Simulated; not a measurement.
# ZnO (P6_3mc): V_Zn, q = 0

Aim: the structure, spin and electronic states of V_Zn in ZnO (P6_3mc) with charge 0. The model is a cell of 72 host atoms with 1 Zn taken out.

Program: an electronic-structure code. Level of theory: plane-wave PAW DFT, r2SCAN; relaxation and single points of a defect supercell. Results are calculated unless marked as measured.

## Step 1: The structure

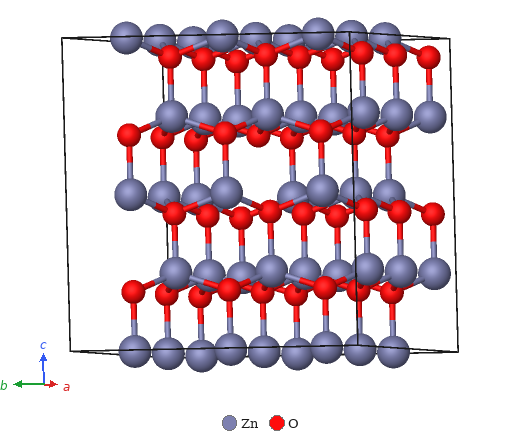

The starting structure, seen from a free direction (zinc blue, oxygen red). Some periodic images of atoms are drawn too.

The cell holds 71 atoms: 35 Zn and 36 O. Cell: a = 9.559 Å, b = 9.559 Å, c = 10.268 Å, α = 90.0°, β = 90.0°, γ = 120.0°. It derives from ZnO (space group P6_3mc). Nearest the centre at fractional (0.444, 0.556, 0.500): O11 at 1.94 Å, O42 at 1.94 Å, O35 at 1.94 Å, O39 at 1.95 Å, Zn13 at 3.16 Å, Zn44 at 3.16 Å, Zn37 at 3.16 Å, Zn9 at 3.16 Å.

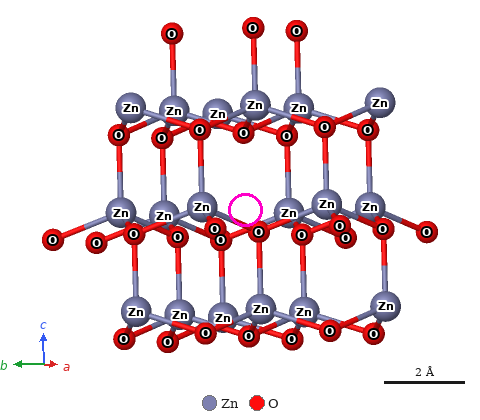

The atoms within 5 Å of the centre. A ring marks the centre wherever it is empty.

As a file:

```xyz
71
Lattice="9.5591 0.0000 0.0000 -4.7796 8.2784 0.0000 0.0000 0.0000 10.2681" Properties=species:S:1:pos:R:3 pbc="T T T"
Zn    1.5932    0.9198    2.5692
Zn    0.0000    1.8397    0.0021
O     1.5932    0.9198    4.5174
O     0.0000    1.8397    1.9504
Zn    1.5932    0.9198    7.7032
Zn    0.0000    1.8397    5.1362
O     1.5932    0.9198    9.6514
O     0.0000    1.8397    7.0844
Zn    0.0000    3.6793    2.5692
Zn   -1.5932    4.5991    0.0021
O     0.0000    3.6793    4.5174
O    -1.5932    4.5991    1.9504
Zn    0.0000    3.6793    7.7032
Zn   -1.5932    4.5991    5.1362
O     0.0000    3.6793    9.6514
O    -1.5932    4.5991    7.0844
Zn   -1.5932    6.4388    2.5692
Zn   -3.1864    7.3586    0.0021
O    -1.5932    6.4388    4.5174
O    -3.1864    7.3586    1.9504
Zn   -1.5932    6.4388    7.7032
Zn   -3.1864    7.3586    5.1362
O    -1.5932    6.4388    9.6514
O    -3.1864    7.3586    7.0844
Zn    4.7796    0.9198    2.5692
Zn    3.1864    1.8397    0.0021
O     4.7796    0.9198    4.5174
O     3.1864    1.8397    1.9504
Zn    4.7796    0.9198    7.7032
Zn    3.1864    1.8397    5.1362
O     4.7796    0.9198    9.6514
O     3.1864    1.8397    7.0844
Zn    3.1864    3.6793    2.5692
Zn    1.5932    4.5991    0.0021
O     3.1864    3.6793    4.5174
O     1.5932    4.5991    1.9504
Zn    3.1864    3.6793    7.7032
O     3.1864    3.6793    9.6514
O     1.5932    4.5991    7.0844
Zn    1.5932    6.4388    2.5692
Zn    0.0000    7.3586    0.0021
O     1.5932    6.4388    4.5174
O     0.0000    7.3586    1.9504
Zn    1.5932    6.4388    7.7032
Zn    0.0000    7.3586    5.1362
O     1.5932    6.4388    9.6514
O     0.0000    7.3586    7.0844
Zn    7.9659    0.9198    2.5692
Zn    6.3727    1.8397    0.0021
O     7.9659    0.9198    4.5174
O     6.3727    1.8397    1.9504
Zn    7.9659    0.9198    7.7032
Zn    6.3727    1.8397    5.1362
O     7.9659    0.9198    9.6514
O     6.3727    1.8397    7.0844
Zn    6.3727    3.6793    2.5692
Zn    4.7796    4.5991    0.0021
O     6.3727    3.6793    4.5174
O     4.7796    4.5991    1.9504
Zn    6.3727    3.6793    7.7032
Zn    4.7796    4.5991    5.1362
O     6.3727    3.6793    9.6514
O     4.7796    4.5991    7.0844
Zn    4.7796    6.4388    2.5692
Zn    3.1864    7.3586    0.0021
O     4.7796    6.4388    4.5174
O     3.1864    7.3586    1.9504
Zn    4.7796    6.4388    7.7032
Zn    3.1864    7.3586    5.1362
O     4.7796    6.4388    9.6514
O     3.1864    7.3586    7.0844
```

The host's dielectric constants go in as inputs: (5.30, 5.30, 5.34) for the electrons alone, (10.07, 10.07, 10.93) with the ions, from a response run on this crystal (DFPT, PBEsol) at that run's own cell.

The relaxed host is scaled by −1.5 % along all axes; the dielectric constants are those of the unstrained host.

The cell's shortest repeat is 9.6 Å.

The total moment is held at 2 μB.

## Step 2: Relaxing the atoms, r2SCAN

Each atom starts 0.05 Å or so off its site in a random direction: a symmetric start keeps its symmetry, and would miss off-centre moves and Jahn–Teller distortions. Forces are taken at one point at (¼, ¼, ¼). The moment is locked at 2 μB to get this spin state; other moments, where tried, are runs of their own.

q0_M2.relax/input.yaml

```yaml
crystal:
  lattice:
    - [3.18637206, 0.0, 0.0]
    - [-1.59318603, 2.75947915, 0.0]
    - [0.0, 0.0, 5.13402537]
  atoms:
    - { symbol: Zn, position: [0.66666667, 0.33333333, 0.50041752] }
    - { symbol: Zn, position: [0.33333333, 0.66666667, 0.00041752] }
    - { symbol: O, position: [0.66666667, 0.33333333, 0.87989248] }
    - { symbol: O, position: [0.33333333, 0.66666667, 0.37989248] }
  supercell: [3, 3, 2]
  defects: [{ vacancy: 37 }]
basis:
  ecutwfc: 500
  xc_grid: 2
hamiltonian:
  xc: r2scan
  pseudopotentials: { kind: paw, paw: { folder: soft_1 } }
kpoints:
  mp_grid: { grid: [1, 1, 1], shift: [0.25, 0.25, 0.25] }
magnetization:
  spin_polarized: true
  initial_magnetization: 2
  spin_locking: { lock_magnetization: hard }
scf:
  occupations: { method: fixed }
  max_iter: 100
output:
  forces: true
  charged_corrections: { epsilon: [5.3, 5.3, 5.34], static_epsilon: [10.07, 10.07, 10.93] }
relax:
  f_tol: 0.02
  max_steps: 80
  random_displacement: { amplitude: 0.05, seed: 8829 }
checkpoint:
  write: "../q0_M2.relax.run"
  compress: false
  write_wavefunctions: true
  write_every: 100000
```

The run is started by

```sh
dft run input.yaml --threads 8 --pin off --max-ram 15073MiB --backend cpu --events-out ev --progress --plain --runs-dir out
```

Numbers of over 12 decimals in the logs are rounded to 6 here.

Output:

```text
[... repeated set-up lines and file paths are left out, and long positions are rounded to six places ...]
Warning: This run holds its total moment fixed (magnetization.spin_locking.lock_magnetization: hard) and mixes its density by anderson or broyden (scf.mixing.algorithm, typed or taken by auto). [...]
Engine: dft, aarch64-unknown-linux-gnu
Pseudopotentials: kind: paw
Pseudopotential: Zn, paw, valence charge 12, recommended cutoff 500 eV (meta_gga), soft_1/Zn.paw
Pseudopotential: O, paw, valence charge 6, recommended cutoff 500 eV (meta_gga), soft_1/O.paw
Functional definition: r2SCAN
  parameter k0 = 0.174
  parameter k1 = 0.065
  parameter a1 = 4.9479
  exchange = r2scan_x(k0 = k0, k1 = k1, a1 = a1)
  correlation = r2scan_c
Crystal: 71 atoms, lattice volume = 812.558 Å³
Basis set: ecut = 500 eV, 20719 PW (Γ), exchange–correlation on 144×144×150 points (8 copies of the dense FFT grid, shifted against one another)
Bands: 390, of which v1, the nominal top of the filled ones, is band 318 counted from 1 (317 counted from 0)
Symmetry: 1 space group operations
k-points: 1
Non-local potential: Zn, projectors of the file, l = 0: 2, l = 1: 2, l = 2: 3, l = 3: 1
Non-local potential: O, projectors of the file, l = 0: 2, l = 1: 2, l = 2: 1
PAW form: soft (Blöchl's): semilocal exchange-correlation on the pseudo side does not see the compensation charge
PAW frozen core: Zn, regenerated for the run's functional (the file was generated under x = pbe(κ = 0.804, μ = 0.219515), c = pbe(β = 0.066725))
PAW frozen core: O, regenerated for the run's functional (the file was generated under x = pbe(κ = 0.804, μ = 0.219515), c = pbe(β = 0.066725))
PAW one-centre angular grid: Zn, 590 points (default); XC on 160 Gauss nodes
PAW one-centre angular grid: O, 302 points (default); XC on 160 Gauss nodes
Initial density: superposition of atomic densities (chi_scale 0.1, normalization cell, long waves kept (reshape's long-wave potential 0.39 eV rms))
Starting moments: Σ|m| = 2 μB on 71 of 71 sites
Initial wavefunctions: pseudopotential atomic-orbital guess
Functional: x = r2scan, c = r2scan; τ floored in thin density (d = 2e-4 eV/Å³)
SCF iter   1: F=—  HF=-136901.648568 eV  |F-HF|=—  |Δ(HF+E_count)|=         —  Δρ=6.81e-2 (↑6.11e-2 ↓6.81e-2)  dr2=7.30e1  dr2_τ=5.02e-1  dr2_m=8.38e-1  M=2.000 μB ∫|m|=2.159 μB  β_m=1.20  ethr=3.10e-3  ⟨swp⟩=5.0  Hψ=3494  notcnv=0  defer=137
preconditioner: auto → Resta (q_TF=auto, 2.619 Å⁻¹)  ε∞=5.8  [insulator: Δε(μ)=0.202 eV  Ē_g=15.057 eV  n_scr=236 (ndim 8)  ℏωp=32.9 eV  f_vac=0.006  ε∞_Penn≈5.8]
spin=Collinear: Resta preconditioning applied to the charge; magnetization (m = ρ↑ − ρ↓) channel mixes plain (no charge-response kernel on spin).
SCF iter   2: F=—  HF=-136886.363388 eV  |F-HF|=—  |Δ(HF+E_count)|=    1.53e1  Δρ=3.42e-2 (↑3.42e-2 ↓3.30e-2)  dr2=2.30e1  dr2_τ=9.25e-2  dr2_m=1.23e-2  M=2.000 μB ∫|m|=2.342 μB  β_m=1.20  ethr=3.10e-3  ⟨swp⟩=2.0  Hψ=1433  notcnv=0  defer=138  κ⁻¹=1.0e0(r=1)
SCF iter   3: F=—  HF=-136884.080553 eV  |F-HF|=—  |Δ(HF+E_count)|=    2.28e0  Δρ=1.45e-2 (↑9.79e-3 ↓1.45e-2)  dr2=4.02e0  dr2_τ=4.66e-2  dr2_m=2.13e-1  M=2.000 μB ∫|m|=2.413 μB  β_m=1.20  ethr=3.10e-3  ⟨swp⟩=2.0  Hψ=1213  notcnv=0  defer=138  κ⁻¹=5.3e-2(r=2)
SCF iter   4: F=—  HF=-136883.795963 eV  |F-HF|=—  |Δ(HF+E_count)|=   2.85e-1  Δρ=1.04e-2 (↑7.73e-3 ↓1.04e-2)  dr2=2.63e0  dr2_τ=1.91e-2  dr2_m=5.86e-2  M=2.000 μB ∫|m|=2.392 μB  β_m=1.20  ethr=6.32e-4  ⟨swp⟩=2.0  Hψ=1338  notcnv=0  defer=140  κ⁻¹=2.0e-2(r=3)
SCF iter   5: F=—  HF=-136883.734818 eV  |F-HF|=—  |Δ(HF+E_count)|=   6.11e-2  Δρ=9.17e-3 (↑5.45e-3 ↓9.17e-3)  dr2=1.05e0  dr2_τ=2.67e-2  dr2_m=1.60e-1  M=2.000 μB ∫|m|=2.408 μB  β_m=1.20  ethr=4.13e-4  ⟨swp⟩=2.0  Hψ=1224  notcnv=0  defer=140  κ⁻¹=1.4e-2(r=4)
SCF iter   6: F=—  HF=-136883.939302 eV  |F-HF|=—  |Δ(HF+E_count)|=   2.04e-1  Δρ=8.69e-3 (↑3.63e-3 ↓8.69e-3)  dr2=9.64e-1  dr2_τ=1.64e-2  dr2_m=1.11e-1  M=2.000 μB ∫|m|=2.409 μB  β_m=1.20  ethr=1.66e-4  ⟨swp⟩=2.0  Hψ=1329  notcnv=0  defer=140  κ⁻¹=4.8e-3(r=5)
SCF iter   7: F=—  HF=-136884.027311 eV  |F-HF|=—  |Δ(HF+E_count)|=   8.80e-2  Δρ=4.56e-3 (↑3.07e-3 ↓4.56e-3)  dr2=2.74e-1  dr2_τ=4.13e-3  dr2_m=2.28e-2  M=2.000 μB ∫|m|=2.405 μB  β_m=1.20  ethr=1.51e-4  ⟨swp⟩=2.0  Hψ=1226  notcnv=0  defer=140  κ⁻¹=2.1e-3(r=6)
SCF iter   8: F=—  HF=-136884.112474 eV  |F-HF|=—  |Δ(HF+E_count)|=   8.52e-2  Δρ=4.94e-3 (↑2.02e-3 ↓4.94e-3)  dr2=2.85e-1  dr2_τ=4.81e-3  dr2_m=3.64e-2  M=2.000 μB ∫|m|=2.409 μB  β_m=1.20  ethr=4.31e-5  ⟨swp⟩=2.0  Hψ=1236  notcnv=0  defer=140  κ⁻¹=6.2e-4(r=7)
SCF iter   9: F=—  HF=-136884.126239 eV  |F-HF|=—  |Δ(HF+E_count)|=   1.38e-2  Δρ=2.44e-3 (↑1.45e-3 ↓2.44e-3)  dr2=7.30e-2  dr2_τ=1.28e-3  dr2_m=7.35e-3  M=2.000 μB ∫|m|=2.409 μB  β_m=1.20  ethr=4.31e-5  ⟨swp⟩=2.0  Hψ=1328  notcnv=0  defer=140  κ⁻¹=4.0e-4(r=8)
SCF iter  10: F=—  HF=-136884.128034 eV  |F-HF|=—  |Δ(HF+E_count)|=   1.80e-3  Δρ=1.43e-3 (↑8.41e-4 ↓1.43e-3)  dr2=2.82e-2  dr2_τ=4.12e-4  dr2_m=2.34e-3  M=2.000 μB ∫|m|=2.414 μB  β_m=1.20  ethr=1.15e-5  ⟨swp⟩=2.0  Hψ=1223  notcnv=0  defer=140  κ⁻¹=4.4e-4(r=8)
SCF iter  11: F=—  HF=-136884.120315 eV  |F-HF|=—  |Δ(HF+E_count)|=   7.72e-3  Δρ=4.91e-4 (↑2.83e-4 ↓4.91e-4)  dr2=3.02e-3  dr2_τ=6.29e-5  dr2_m=3.75e-4  M=2.000 μB ∫|m|=2.415 μB  β_m=1.20  ethr=4.44e-6  ⟨swp⟩=2.0  Hψ=1226  notcnv=0  defer=140  κ⁻¹=3.5e-4(r=8)
SCF iter  12: F=—  HF=-136884.121462 eV  |F-HF|=—  |Δ(HF+E_count)|=   1.15e-3  Δρ=2.74e-4 (↑2.23e-4 ↓2.74e-4)  dr2=1.01e-3  dr2_τ=1.33e-5  dr2_m=4.63e-5  M=2.000 μB ∫|m|=2.414 μB  β_m=1.20  ethr=4.74e-7  ⟨swp⟩=2.0  Hψ=1290  notcnv=0  defer=130  κ⁻¹=7.3e-5(r=8)
SCF iter  13: F=—  HF=-136884.122836 eV  |F-HF|=—  |Δ(HF+E_count)|=   1.37e-3  Δρ=2.27e-4 (↑1.82e-4 ↓2.27e-4)  dr2=5.60e-4  dr2_τ=8.84e-6  dr2_m=3.82e-5  M=2.000 μB ∫|m|=2.414 μB  β_m=1.20  ethr=1.59e-7  ⟨swp⟩=2.0  Hψ=1225  notcnv=0  defer=133  κ⁻¹=2.0e-4(r=8)
SCF iter  14: F=—  HF=-136884.123944 eV  |F-HF|=—  |Δ(HF+E_count)|=   1.11e-3  Δρ=1.60e-4 (↑1.33e-4 ↓1.60e-4)  dr2=2.95e-4  dr2_τ=3.47e-6  dr2_m=1.15e-5  M=2.000 μB ∫|m|=2.414 μB  β_m=1.20  ethr=8.80e-8  ⟨swp⟩=2.0  Hψ=1224  notcnv=0  defer=140  κ⁻¹=2.0e-5(r=8)
SCF iter  15: F=—  HF=-136884.124419 eV  |F-HF|=—  |Δ(HF+E_count)|=   4.75e-4  Δρ=8.81e-5 (↑6.78e-5 ↓8.81e-5)  dr2=1.08e-4  dr2_τ=1.75e-6  dr2_m=7.06e-6  M=2.000 μB ∫|m|=2.414 μB  β_m=1.20  ethr=4.63e-8  ⟨swp⟩=2.0  Hψ=1224  notcnv=0  defer=140  κ⁻¹=1.5e-5(r=8)
[...]
SCF iter   5: F=—  HF=-136885.559470 eV  |F-HF|=—  |Δ(HF+E_count)|=   6.26e-6  Δρ=1.00e-4 (↑5.48e-5 ↓1.00e-4)  dr2=1.31e-4  dr2_τ=2.05e-6  dr2_m=1.24e-5  M=2.000 μB ∫|m|=2.414 μB  β_m=1.20  ethr=2.80e-8  ⟨swp⟩=3.0  Hψ=1249  notcnv=0  defer=130  κ⁻¹=3.3e-3(r=4)
SCF iter   6: F=—  HF=-136885.559457 eV  |F-HF|=—  |Δ(HF+E_count)|=   1.33e-5  Δρ=4.31e-5 (↑2.40e-5 ↓4.31e-5)  dr2=2.12e-5  dr2_τ=5.30e-7  dr2_m=3.26e-6  M=2.000 μB ∫|m|=2.414 μB  β_m=1.20  ethr=2.06e-8  ⟨swp⟩=2.0  Hψ=1249  notcnv=0  defer=130  κ⁻¹=1.4e-3(r=5)
SCF iter   7: F=—  HF=-136885.559787 eV  |F-HF|=—  |Δ(HF+E_count)|=   3.30e-4  Δρ=2.05e-5 (↑1.13e-5 ↓2.05e-5)  dr2=7.00e-6  dr2_τ=1.23e-7  dr2_m=6.46e-7  M=2.000 μB ∫|m|=2.414 μB  β_m=1.20  ethr=3.33e-9  ⟨swp⟩=2.0  Hψ=1217  notcnv=0  defer=130  κ⁻¹=5.4e-4(r=6)
SCF iter   8: F=—  HF=-136885.559787 eV  |F-HF|=—  |Δ(HF+E_count)|=   5.92e-7  Δρ=8.52e-6 (↑7.48e-6 ↓8.52e-6)  dr2=2.44e-6  dr2_τ=1.74e-8  dr2_m=3.12e-8  M=2.000 μB ∫|m|=2.414 μB  β_m=1.20  ethr=1.10e-9  ⟨swp⟩=2.0  Hψ=1224  notcnv=0  defer=130  κ⁻¹=1.8e-4(r=7)
SCF iter   9: F=—  HF=-136885.559788 eV  |F-HF|=—  |Δ(HF+E_count)|=   4.79e-7  Δρ=8.39e-6 (↑4.63e-6 ↓8.39e-6)  dr2=1.50e-6  dr2_τ=1.69e-8  dr2_m=9.05e-8  M=2.000 μB ∫|m|=2.414 μB  β_m=1.20  ethr=3.84e-10  ⟨swp⟩=2.0  Hψ=938  notcnv=0  defer=130  κ⁻¹=6.9e-5(r=8)
SCF iter  10: F=—  HF=-136885.559788 eV  |F-HF|=—  |Δ(HF+E_count)|=   5.23e-8  Δρ=3.02e-6 (↑2.33e-6 ↓3.02e-6)  dr2=3.03e-7  dr2_τ=2.85e-9  dr2_m=9.88e-9  M=2.000 μB ∫|m|=2.414 μB  β_m=1.20  ethr=2.35e-10  ⟨swp⟩=2.0  Hψ=1219  notcnv=0  defer=130  κ⁻¹=1.9e-4(r=8)
SCF iter  11: F=—  HF=-136885.559788 eV  |F-HF|=—  |Δ(HF+E_count)|=   1.91e-8  Δρ=2.62e-6 (↑1.29e-6 ↓2.62e-6)  dr2=7.94e-8  dr2_τ=1.89e-9  dr2_m=1.14e-8  M=2.000 μB ∫|m|=2.414 μB  β_m=1.20  ethr=1.57e-11  ⟨swp⟩=2.0  Hψ=2287  notcnv=0  κ⁻¹=1.5e-4(r=8)
SCF iter  12: F=—  HF=-136885.559788 eV  |F-HF|=—  |Δ(HF+E_count)|=   5.88e-9  Δρ=1.81e-6 (↑1.13e-6 ↓1.81e-6)  dr2=4.33e-8  dr2_τ=5.57e-10  dr2_m=2.85e-9  M=2.000 μB ∫|m|=2.414 μB  β_m=1.20  ethr=1.25e-11  ⟨swp⟩=3.0  Hψ=1989  notcnv=0  κ⁻¹=2.9e-5(r=8)
SCF iter  13: F=-136885.559788 eV  HF=-136885.559788 eV  |F-HF|=1.05e-8  |Δ(HF+E_count)|=   1.72e-8  Δρ=1.15e-6 (↑8.06e-7 ↓1.15e-6)  dr2=1.65e-8  dr2_τ=2.67e-10  dr2_m=1.08e-9  M=2.000 μB ∫|m|=2.414 μB  ethr=6.81e-12  ⟨swp⟩=3.0  Hψ=1720  notcnv=0
SCF 6 converged in 13 iterations: F = -136885.559788 eV  dr2 = 1.65e-8
relax step   6: F+E_penalty+E_count = -136885.55978782 eV  Δ(F+E_penalty+E_count) = -6.670e-4 eV  max|allowed force component| = 1.540e-2 eV/Å  Δτ_max = 0.0070 Å  (13 SCF iters, accepted)
NSCF: frozen V_eff on 1 k-points
the band table was solved once a step of the walk had ended and its energy, with any forces and stress, was formed, with the checks that follow a solve (3079 applications of the Hamiltonian). They found nothing against the state; [...]
iter 1 solved again at ethr=2.57e-12 eV; its pass at ethr=3.10e-3 eV (dr2=1.63e-8 eV) is discarded
SCF iter   1: F=—  HF=-136885.559788 eV  |F-HF|=—  |Δ(HF+E_count)|=         —  Δρ=1.15e-6 (↑8.06e-7 ↓1.15e-6)  dr2=1.65e-8  dr2_τ=2.68e-10  dr2_m=1.07e-9  M=2.000 μB ∫|m|=2.414 μB  β_m=1.20  ethr=2.57e-12  ⟨swp⟩=3.0  Hψ=2937  notcnv=0
SCF iter   2: F=-136885.559788 eV  HF=-136885.559788 eV  |F-HF|=6.26e-9  |Δ(HF+E_count)|=   7.60e-9  Δρ=6.97e-7 (↑6.56e-7 ↓6.97e-7)  dr2=9.42e-9  dr2_τ=7.97e-11  dr2_m=3.29e-11  M=2.000 μB ∫|m|=2.414 μB  ethr=2.57e-12  ⟨swp⟩=2.0  Hψ=1424  notcnv=0
SCF 7 converged in 2 iterations: F = -136885.559788 eV  dr2 = 9.42e-9
NSCF: frozen V_eff on 1 k-points
the band table was solved once a step of the walk had ended and its energy, with any forces and stress, was formed, with the checks that follow a solve (2221 applications of the Hamiltonian). They found nothing against the state; [...]
SCF converged after 2 iterations
Stability not checked: this state was not tested for a lower state beside it, because the mixer in use, unlike msr1, does not test its closes by its own steps (another_mixer; see scf.mixing.algorithm and scf.lower_state_search)
Magnetization: 2.0000 μB (319.0000 up, 317.0000 down)
Absolute magnetization: 2.4241 μB (∫|ρ↑−ρ↓|, with the PAW one-centre terms)
Spin contamination: 0.0092 ħ² per cell (⟨S²⟩ above its minimum at these occupations)
Per-site moments (μB) at R_I (Å): [(0.00405812, 0.801096), (0.00422866, 0.800684), (0.018414, 0.798495), [... 68 left out ...]
Free energy (F): -136885.559788 eV
Harris-Foulkes:  -136885.559788 eV  (|F-HF|=6.26e-9)
Internal energy: -136885.559788 eV  (E = F + TS)
E sigma→0 (E₀):  -136885.559788 eV
Fermi energy:    7.038143 (↑ 7.026160, ↓ 7.038143) eV
--- Per-component energies (eV) ---
  E_band       = 956.225950
  E_kinetic    = 11234.210660
  E_local      = -78304.769956  (includes V_loc(G=0)·N_el)
  E_nonlocal   = 30975.936247
  E_hartree    = 29598.667311
  E_xc         = -4989.461706
  E_vxc        = -5455.470911  (∫ρ·V_xc dr)
  E_paw        = -73080.836884  (= ΣΔE_a)
  E_vpaw       = -17012.984414  (= ΣTr[D̂ρ^β])
  E_aug_tail   = 0.012036  (compensation charges beyond the density's cutoff)
  E_vtau       = 321.956910  (kinetic-family band-sum trace: ∫τ·v_τ [+ j·A + Jᵃ·Aᵃ] dr)
  E_ewald      = -52311.776024
  E_core_change = -7.541471  (= ΣΔE_core)
  E_smearing   = -0.000000  (= −TS)
  E_closure    = -0.000000  (closes the sum)
  Σ components = -136885.559788   (vs F -136885.559788, Δ=0.00e0)
--- Forces (eV/Å), atoms counted from 1 ---
  atom   1  Zn    -0.00367697     0.00217602    -0.00868703
  atom   2  Zn    -0.00721232    -0.00519056    -0.00867403
  [... 6 atoms left out ...]
  atom   9  Zn    -0.00446867    -0.00571289    -0.00232520
  [... 1 atom left out ...]
  atom  11  O      0.00700967     0.00808203    -0.00576892
  [... 1 atom left out ...]
  atom  13  Zn    -0.00916311    -0.00311654    -0.00149498
  [... 19 atoms left out ...]
  atom  33  Zn     0.00347692    -0.00287795    -0.00102974
  [... 1 atom left out ...]
  atom  35  O     -0.01028893     0.00123161    -0.00451621
  [... 1 atom left out ...]
  atom  37  Zn     0.00654688     0.00435046     0.00501774
  [... 1 atom left out ...]
  atom  39  O      0.00075561    -0.00184458    -0.00362697
  atom  40  Zn    -0.00269923     0.00796979    -0.00189387
  [... 1 atom left out ...]
  atom  42  O     -0.00002396    -0.00664616    -0.00261739
  [... 1 atom left out ...]
  atom  44  Zn     0.00426423     0.00580366     0.00470096
  [... 27 atoms left out ...]
  max |Σ_I F_I| component: 5.22e-3 eV/Å
--- Band table (eV) ---
  k-point 0 ↑: bands = ["-12.1144", "-11.9966", "-11.9747", "-11.9088", [... 382 left out ...] "18.2503", "18.3699", "18.3939", "18.5359"]
  k-point 0 ↓: bands = ["-12.0629", "-11.9461", "-11.9098", "-11.8580", [... 382 left out ...] "18.2745", "18.3727", "18.3975", "18.5479"]
--- Relaxed structure (6 steps of the walk, 5 accepted, 0 SCFs on fresh bases) ---
  F+E_penalty+E_count = -136885.55978782 eV   max|allowed force component| = 1.540e-2 eV/Å
  atoms:
    - { symbol: Zn, position: [0.222981, 0.112326, 0.250091] }
    - { symbol: Zn, position: [0.111865, 0.224725, -7.398717264803321e-5] }
    [... 6 atoms left out ...]
    - { symbol: Zn, position: [0.226969, 0.446966, 0.255852] }
    [... 1 atom left out ...]
    - { symbol: O, position: [0.210543, 0.439102, 0.438846] }
    [... 1 atom left out ...]
    - { symbol: Zn, position: [0.226655, 0.446719, 0.742229] }
    [... 19 atoms left out ...]
    - { symbol: Zn, position: [0.553366, 0.446758, 0.255009] }
    [... 1 atom left out ...]
    - { symbol: O, position: [0.561826, 0.438864, 0.438453] }
    [... 1 atom left out ...]
    - { symbol: Zn, position: [0.555727, 0.446764, 0.743396] }
    [... 1 atom left out ...]
    - { symbol: O, position: [0.446402, 0.556722, 0.694384] }
    - { symbol: Zn, position: [0.552484, 0.770871, 0.255668] }
    [... 1 atom left out ...]
    - { symbol: O, position: [0.559705, 0.786664, 0.439026] }
    [... 1 atom left out ...]
    - { symbol: Zn, position: [0.555233, 0.775428, 0.745078] }
    [... 27 atoms left out ...]
```

Run time: 4.6 min. Hardware: 8 threads of Arm Neoverse V2, shared host; peak memory 4.9 GiB; 36 min of CPU time.

[end of part 1 of 2]

[Logs are printed without paths, hosts, clocks, repeated set-up lines and the standing remarks that a program may print on its own settings, such as how far it seeks lower states.]

[Hosts, paths, dates, database ids (printed as entryN), source tags and the programs' standing remarks are cut or masked in the printed files.]

[A defect's name tells the site on which it was built; relaxed atoms can leave that site.]

[For some hosts the program warned that the k-mesh of the response run may be too coarse for force constants and the static dielectric constant; such warnings are not shown here.]
